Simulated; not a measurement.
# Formation energy of F_i in LiF

An F interstitial, placed in a void with 8 neighbours (F_i) in LiF (Fm3̄m), in a supercell of 54 atoms. The energies are r²SCAN results of an electronic-structure code, at geometries from PBEsol. Formation energies are given under Li-rich conditions. The solid line is the lowest formation energy, dotted lines continue each charge state, and the slope is the charge.

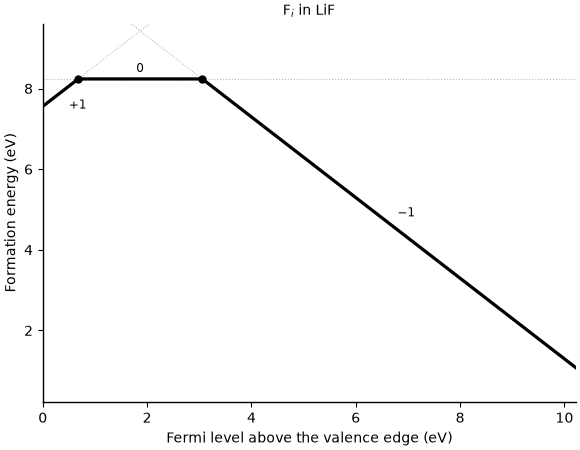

**Which charge state is the lowest with the Fermi level 4.1 eV above the valence edge, and what does the defect cost there?** −1, at 7.19 eV.

**Where is the level ε(+1/0)?** 0.68 eV above the valence edge, which is 9.54 eV below the conduction edge.

**Does it act as a donor or an acceptor when the Fermi level is in the middle of the gap?** As an acceptor: it is negatively charged.

Charge states from +1 to −1 were run. Only this site was run; in some charge states another one may be lower. Charged states carry corrections for the periodic images and the potential's zero, of up to 0.49 eV. The gap is 10.22 eV in r²SCAN, as a rule still less than the measured one. Compounds other than the host aren't considered in these limits.

Values given without a source come from calculations.

Wall times in the study that this comes from, which may hold more runs than are used here, all on 4 threads of AMD EPYC 7R13 (Zen 3), shared host:

| run | level | formula | atoms | charge | k-mesh | cutoff | wall time |
| --- | --- | --- | --- | --- | --- | --- | --- |
| SCF | r2SCAN | Li27F28 | 55 | -1 | 1×1×1 | 500 eV | 13 s |
| SCF | r2SCAN, spin-polarised | Li27F28 | 55 | 0 | 1×1×1 | 500 eV | 29 s |
| SCF | r2SCAN | Li27F28 | 55 | +1 | 1×1×1 | 500 eV | 13 s |
| SCF | r2SCAN, spin-polarised | Li27F28 | 55 | +1 | 1×1×1 | 500 eV | 29 s |
| SCF | r2SCAN | LiF | 54 | 0 | 1×1×1 | 500 eV | 10 s |
| SCF and bands | r2SCAN | LiF | 2 | 0 | 12×12×12 | 500 eV | 1.4 s |
| place-levels (post-processing) | r2SCAN | Li27F28 | 55 | 0 | – | – | 0.33 s |

Each time is that of one step. Some steps read the files of earlier runs, which need not all be listed here.
